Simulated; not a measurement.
**NaC (quartet): wave-function methods side by side at distance C1–Na2 = 1.817 Å, cc-pVTZ**

Aim: climb from Hartree-Fock through coupled cluster and multireference methods for NaC (quartet) at one geometry and basis, and see what each rung misses.

The runs use an electronic-structure code, Gaussian basis; cc-pVTZ, core rule «outside noble gas», up to 6 orbitals frozen.

Plan: UHF; CCSD(T) on ROHF; CCSD(T) on UHF; BCCD(T) on ROHF; CISD as a restricted active space (open shells left free, so some higher excitations enter); CCSDT(Q) on ROHF; CCSDT(Q) on UHF; CASSCF and MRCISD+Q, 5 electrons in 5 orbitals; CASSCF and NEVPT2, 5 electrons in 5 orbitals; Full CI.

55 further runs of the same task are left out: 42 for a known fault of the program, 10 that didn't finish, 3 set aside as unsound or not needed. Runs told in other sessions of the task aren't counted.

## 1. The system

The geometry derives from a PBE0/def2-TZVP stationary point (not a proven minimum). One bond is set to the value named and the two fragments are kept rigid.

2 atoms, charge 0, spin multiplicity 4.

Atoms are counted from 1 here; the program's logs count them from 0.

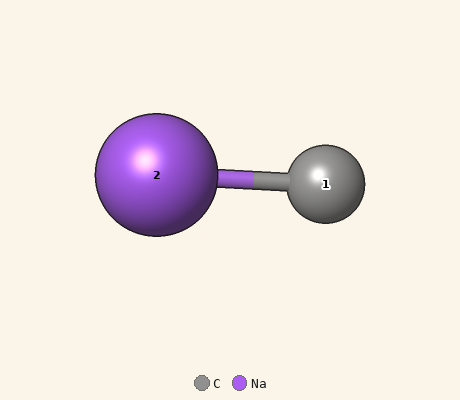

The structure; carbon grey, sodium purple; atoms are numbered from 1 in the order of the file.

Geometry (Å):

```xyz
2
CNa
C     0.0000    0.0000    0.0000
Na    0.0000    0.0000    1.8170
```

In the tables R marks a restricted open-shell determinant and U an unrestricted one; 'pair' is the active space of 5 electrons in 5 orbitals; energies count from the table's Hartree-Fock row.

## 2. UHF

in.yaml reads:

```yaml
crystal:
  periodic: [false, false, false]
  atoms:
    - {symbol: C, position_ang: [0.000000, 0.000000, 0.000000]}
    - {symbol: Na, position_ang: [0.000000, 0.000000, 1.817000]}
basis:
  gaussian: {orbitals: cc-pVTZ}
magnetization: {spin_polarized: true, initial_magnetization: 3}
hamiltonian: {xc: hf}
output: {orbitals: {seedname: orbitals}}
```

Started as:

```bash
> dft run in.yaml --threads 1 --pin off --events-out ev --progress --plain --max-ram 2393MiB
```

The log of the run:

```text
Functional definition: HF
  name "HF"
  cite "Fock, Z. Phys. 61, 126 (1930) doi:10.1007/BF01340294"
  parent pbe
  exchange = exact_x
  correlation = 0
544 factors; their error is unknown
mean field evaluation 1: about -5429.4515 eV, gradient 1.1e1 eV
mean field evaluation 2: about -5430.1152 eV, gradient 2.7e0 eV
mean field evaluation 4: about -5430.1678 eV, gradient 2.9e-1 eV
mean field evaluation 8: about -5430.1703 eV, gradient 3.5e-2 eV
mean field -5430.32568355 eV, -199.5607880635 hartree, gradient 1.7e-5 eV, S^2 3.757138; 0 other end points of the search recorded, 0 dependent functions left out
reference -5430.32568355 eV, -199.5607880635 hartree; 10, 7 occupied and 54, 57 virtual orbitals, 544 factors
Total energy: -5430.32568355 eV, -199.5607880635 hartree
```

It took 0.81 s on 1 thread of Arm Neoverse V1, shared host.

From the report: ⟨S²⟩ of the determinant 3.757 (pure quartet: 3.75).

## 3. CCSD(T) on ROHF

in.yaml reads:

```yaml
crystal:
  periodic: [false, false, false]
  atoms:
    - {symbol: C, position_ang: [0.000000, 0.000000, 0.000000]}
    - {symbol: Na, position_ang: [0.000000, 0.000000, 1.817000]}
basis:
  gaussian: {orbitals: cc-pVTZ}
magnetization: {spin_polarized: false, initial_magnetization: 3}
correlation: {method: ccsd_t, electrons: outside_noble_gas}
output: {forces: true}
```

Launched as before.

The log of the run, shortened:

```text
Functional definition: HF
  name "HF"
  cite "Fock, Z. Phys. 61, 126 (1930) doi:10.1007/BF01340294"
  parent pbe
[...]
369 factors; integrals over basis functions are off by at most 6.3e-4 eV
[...]
mean field -5430.27759164 eV, -199.5590207184 hartree, gradient 2.7e-6 eV, S^2 3.750000; 2 other end points of the search recorded, 0 dependent functions left out
determinant -5430.27759164 eV, -199.5590207184 hartree, with singles and doubles -5433.31282367 eV, -199.6705634381 hartree
determinant -5427.51061839 eV, -199.4573363270 hartree, with singles and doubles -5430.13032862 eV, -199.5536089022 hartree
determinant -5427.37369105 eV, -199.4523043400 hartree, with singles and doubles -5430.51799240 eV, -199.5678552834 hartree
determinant -5430.27759164 eV, -199.5590207184 hartree, with singles and doubles -5433.26393854 eV, -199.6687669428 hartree
determinant -5427.51061839 eV, -199.4573363270 hartree, with singles and doubles -5430.08906713 eV, -199.5520925704 hartree
determinant -5427.37369105 eV, -199.4523043400 hartree, with singles and doubles -5430.51057064 eV, -199.5675825386 hartree
6 core orbitals not correlated: weight in the atoms' cores, before any rotation towards them, 0.997 or more for the frozen orbitals, at most 0.002 for the correlated occupied ones
reference -5430.27759164 eV, -199.5590207184 hartree; 4, 1 occupied and 54, 57 virtual orbitals, 369 factors
second order -2.50554374 eV of doubles, -0.02484078 eV of singles
cycle   1  -2.98645454 eV  change   -1.1e-4 eV  update   4.3e-4
[...]
cycle   8  -2.98649761 eV  change    3.3e-6 eV  update   1.2e-6
perturbative correction -0.10119435 eV, -0.0037188238 hartree
[...]
Total energy: -5433.36528360 eV, -199.6724913050 hartree
Atom 0 at     0.000000     0.000000     0.000000 Å, force     0.000000    -0.000000    -5.937041 eV/Å
Atom 1 at     0.000000     0.000000     1.817000 Å, force    -0.000000     0.000000     5.937041 eV/Å
Dipole moment:    -0.000000    -0.000000     1.431801 e Å
```

Run time: 4.9 s. Hardware: 1 thread of Arm Neoverse V1, shared host.

From the report: correlation -3.0877 eV; T1 0.020; largest double amplitude 0.03.

## 4. CCSD(T) on UHF

Changes to in.yaml since step 3:

```diff
@@ -7,3 +7,3 @@
   gaussian: {orbitals: cc-pVTZ}
-magnetization: {spin_polarized: false, initial_magnetization: 3}
+magnetization: {spin_polarized: true, initial_magnetization: 3}
 correlation: {method: ccsd_t, electrons: outside_noble_gas}
```

Launched as before.

The log of the run, shortened:

```text
Functional definition: HF
  name "HF"
  cite "Fock, Z. Phys. 61, 126 (1930) doi:10.1007/BF01340294"
  parent pbe
[...]
369 factors; integrals over basis functions are off by at most 6.3e-4 eV
[...]
mean field -5430.32632311 eV, -199.5608115668 hartree, gradient 6.6e-6 eV, S^2 3.757138; 1 other end points of the search recorded, 0 dependent functions left out
determinant -5430.32632311 eV, -199.5608115668 hartree, with singles and doubles -5433.31659934 eV, -199.6707021914 hartree
determinant -5427.65368846 eV, -199.4625940553 hartree, with singles and doubles -5430.13378073 eV, -199.5537357651 hartree
6 core orbitals not correlated: weight in the atoms' cores, before any rotation towards them, 0.997 or more for the frozen orbitals, at most 0.002 for the correlated occupied ones
reference -5430.32632311 eV, -199.5608115668 hartree; 4, 1 occupied and 54, 57 virtual orbitals, 369 factors
second order -2.50011689 eV of doubles, -0.00000000 eV of singles
cycle   1  -2.93048735 eV  change   -2.6e-1 eV  update   1.9e-2
[...]
cycle  12  -2.94184830 eV  change    1.2e-7 eV  update   1.5e-6
perturbative correction -0.10070837 eV, -0.0037009643 hartree
[...]
Total energy: -5433.36887978 eV, -199.6726234621 hartree
Atom 0 at     0.000000     0.000000     0.000000 Å, force    -0.000000    -0.000000    -5.929566 eV/Å
Atom 1 at     0.000000     0.000000     1.817000 Å, force     0.000000     0.000000     5.929566 eV/Å
Dipole moment:    -0.000000    -0.000000     1.432002 e Å
```

It took 4.1 s on 1 thread of Arm Neoverse V1, shared host.

From the report: ⟨S²⟩ of the determinant 3.757 (pure quartet: 3.75); correlation -3.0426 eV; T1 0.017; largest double amplitude 0.03.

## 5. BCCD(T) on ROHF

in.yaml reads:

```yaml
crystal:
  periodic: [false, false, false]
  atoms:
    - {symbol: C, position_ang: [0.000000, 0.000000, 0.000000]}
    - {symbol: Na, position_ang: [0.000000, 0.000000, 1.817000]}
basis:
  gaussian: {orbitals: cc-pVTZ}
magnetization: {spin_polarized: false, initial_magnetization: 3}
correlation: {method: bccd_t, electrons: outside_noble_gas}
```

Same command.

The log of the run, shortened:

```text
Functional definition: HF
  name "HF"
  cite "Fock, Z. Phys. 61, 126 (1930) doi:10.1007/BF01340294"
  parent pbe
[...]
369 factors; integrals over basis functions are off by at most 6.3e-4 eV
[...]
mean field -5430.27759164 eV, -199.5590207184 hartree, gradient 2.7e-6 eV, S^2 3.750000; 2 other end points of the search recorded, 0 dependent functions left out
determinant -5430.27759164 eV, -199.5590207184 hartree, with singles and doubles -5433.31282367 eV, -199.6705634381 hartree
determinant -5427.51061839 eV, -199.4573363270 hartree, with singles and doubles -5430.13032862 eV, -199.5536089022 hartree
determinant -5427.37369105 eV, -199.4523043400 hartree, with singles and doubles -5430.51799240 eV, -199.5678552834 hartree
determinant -5430.27759164 eV, -199.5590207184 hartree, with singles and doubles -5433.26393854 eV, -199.6687669428 hartree
determinant -5427.51061839 eV, -199.4573363270 hartree, with singles and doubles -5430.08906713 eV, -199.5520925704 hartree
determinant -5427.37369105 eV, -199.4523043400 hartree, with singles and doubles -5430.51057064 eV, -199.5675825386 hartree
6 core orbitals not correlated: weight in the atoms' cores, before any rotation towards them, 0.997 or more for the frozen orbitals, at most 0.002 for the correlated occupied ones
reference -5430.27759164 eV, -199.5590207184 hartree; 4, 1 occupied and 54, 57 virtual orbitals, 369 factors
second order -2.50554374 eV of doubles, -0.02484078 eV of singles
cycle   1  -2.98502670 eV  change    1.3e-3 eV  update   3.1e-3
[...]
cycle   8  -2.98471331 eV  change   -3.5e-6 eV  update   5.3e-6
perturbative correction -0.10323345 eV, -0.0037937592 hartree
Total energy: -5433.36553839 eV, -199.6725006684 hartree
```

Wall time 3.1 s (1 thread of Arm Neoverse V1, shared host).

From the report: correlation -3.0879 eV; largest double amplitude 0.03.

## 6. CISD as a restricted active space (open shells left free, so some higher excitations enter)

Changes to in.yaml since step 5:

```diff
@@ -8,2 +8,2 @@
 magnetization: {spin_polarized: false, initial_magnetization: 3}
-correlation: {method: bccd_t, electrons: outside_noble_gas}
+correlation: {active_space: {ras: {orbitals: [1, 3, 54], electrons: 5, max_holes: 2, max_particles: 2}, fixed_orbitals: true}}
```

The command is unchanged.

The log of the run:

```text
Functional definition: HF
  name "HF"
  cite "Fock, Z. Phys. 61, 126 (1930) doi:10.1007/BF01340294"
  parent pbe
  exchange = exact_x
  correlation = 0
369 factors; integrals over basis functions are off by at most 6.3e-4 eV
mean field evaluation 1: about -5429.7656 eV, gradient 1.0e1 eV
mean field evaluation 2: about -5429.8312 eV, gradient 1.0e1 eV
mean field evaluation 4: about -5429.6092 eV, gradient 4.1e0 eV
mean field evaluation 8: about -5430.2571 eV, gradient 1.0e0 eV
mean field evaluation 16: about -5430.2776 eV, gradient 7.4e-3 eV
mean field -5430.27759164 eV, -199.5590207184 hartree, gradient 2.7e-6 eV, S^2 3.750000; 0 other end points of the search recorded, 0 dependent functions left out
reference -5430.27759164 eV, -199.5590207184 hartree; 10, 7 occupied and 54, 57 virtual orbitals, 369 factors
state -5433.25908149 eV, -199.6685884494 hartree
Total energy: -5433.25908149 eV, -199.6685884494 hartree
```

Run time: 2.7 s. Hardware: 1 thread of Arm Neoverse V1, shared host.

From the report: 12,030 determinants.

## 7. CCSDT(Q) on ROHF

Changes to in.yaml since step 6:

```diff
@@ -8,2 +8,2 @@
 magnetization: {spin_polarized: false, initial_magnetization: 3}
-correlation: {active_space: {ras: {orbitals: [1, 3, 54], electrons: 5, max_holes: 2, max_particles: 2}, fixed_orbitals: true}}
+correlation: {method: ccsdt_q, electrons: outside_noble_gas}
```

The command is unchanged.

The log of the run, shortened:

```text
Functional definition: HF
  name "HF"
  cite "Fock, Z. Phys. 61, 126 (1930) doi:10.1007/BF01340294"
  parent pbe
[...]
702 factors; integrals over basis functions are off by at most 2.6e-7 eV
[...]
mean field -5430.27767553 eV, -199.5590238012 hartree, gradient 2.8e-6 eV, S^2 3.750000; 2 other end points of the search recorded, 0 dependent functions left out
determinant -5430.27767553 eV, -199.5590238012 hartree, with singles and doubles -5433.31291727 eV, -199.6705668779 hartree
determinant -5427.51069884 eV, -199.4573392834 hartree, with singles and doubles -5430.13042068 eV, -199.5536122855 hartree
determinant -5427.37376930 eV, -199.4523072158 hartree, with singles and doubles -5430.51808163 eV, -199.5678585626 hartree
determinant -5430.27767553 eV, -199.5590238012 hartree, with singles and doubles -5433.26402929 eV, -199.6687702779 hartree
determinant -5427.51069884 eV, -199.4573392834 hartree, with singles and doubles -5430.08915649 eV, -199.5520958545 hartree
determinant -5427.37376930 eV, -199.4523072158 hartree, with singles and doubles -5430.51065481 eV, -199.5675856320 hartree
6 core orbitals not correlated: weight in the atoms' cores, before any rotation towards them, 0.997 or more for the frozen orbitals, at most 0.002 for the correlated occupied ones
reference -5430.27767553 eV, -199.5590238012 hartree; 4, 1 occupied and 54, 57 virtual orbitals, 702 factors
second order -2.50555244 eV of doubles, -0.02484088 eV of singles
cycle   1  -2.87388150 eV  change   -3.4e-1 eV  update   4.9e-2
[...]
cycle  19  -3.10514694 eV  change    1.8e-7 eV  update   1.7e-7
perturbative correction -0.00320598 eV, -0.0001178177 hartree
Total energy: -5433.38602845 eV, -199.6732536643 hartree
```

Run time: 25 s. Hardware: 1 thread of Arm Neoverse V1, shared host; peak memory 0.36 GiB.

From the report: correlation -3.1084 eV; T1 0.021; largest double amplitude 0.03.

(Part 1 of 2 ends here.)
